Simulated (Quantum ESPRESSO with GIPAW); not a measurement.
# Chemical-shift anisotropy of ¹⁹F in BaAlF₅

BaAlF₅, orthorhombic, space group P2₁2₁2₁ (No. 19). GIPAW with PBEsol, as programmed for Quantum ESPRESSO, gave the shielding tensors, after the atoms had been relaxed in the given cell. Shifts (zero: CFCl₃) follow from the shieldings by a line fitted to 14 measured values of other solids, which scatter about it by 7.1 ppm. The plot shows what one of the F sites, F(5), would give in a powder that doesn't spin, from the shielding tensor alone; couplings to other nuclei are left out, and 1.1 ppm of broadening is added. The tensor is scaled by the slope of the line, as the shift is.

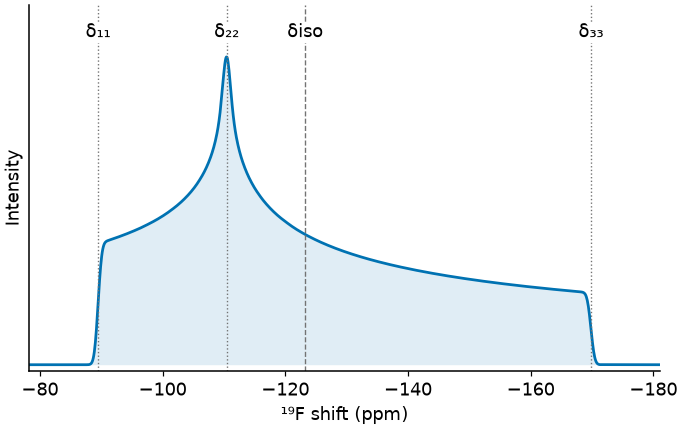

F(5) has one Al and two Ba at 1.78 to 2.69 Å. The pattern's two ends give δ₁₁ = −89.5 ppm and δ₃₃ = −169.8 ppm, its peak δ₂₂ = −110.4 ppm. The span is 80.3 ppm; the mean of the three, −123.2 ppm, is where the line stands under fast magic-angle spinning. NMR of BaAlF₅ has been measured on another structure (P2₁/c).

Values given without a source come from calculations.

Measured cost of this study's runs, whether or not they are used above (PBEsol, BaAlF5, 28 atoms, k-mesh 3×3×1, cutoff 55 Ry), all on 8 MPI ranks of Arm Neoverse V2, shared host:

| program | run | wall time |
| --- | --- | --- |
| Quantum ESPRESSO's pw.x | SCF | 62 s |
| Quantum ESPRESSO's gipaw.x | NMR shieldings | 16 min |

Each time is that of one step. Some steps read the files of earlier runs, which need not all be listed here.

[This study's Quantum ESPRESSO runs used a patched development version (8.0dev).]
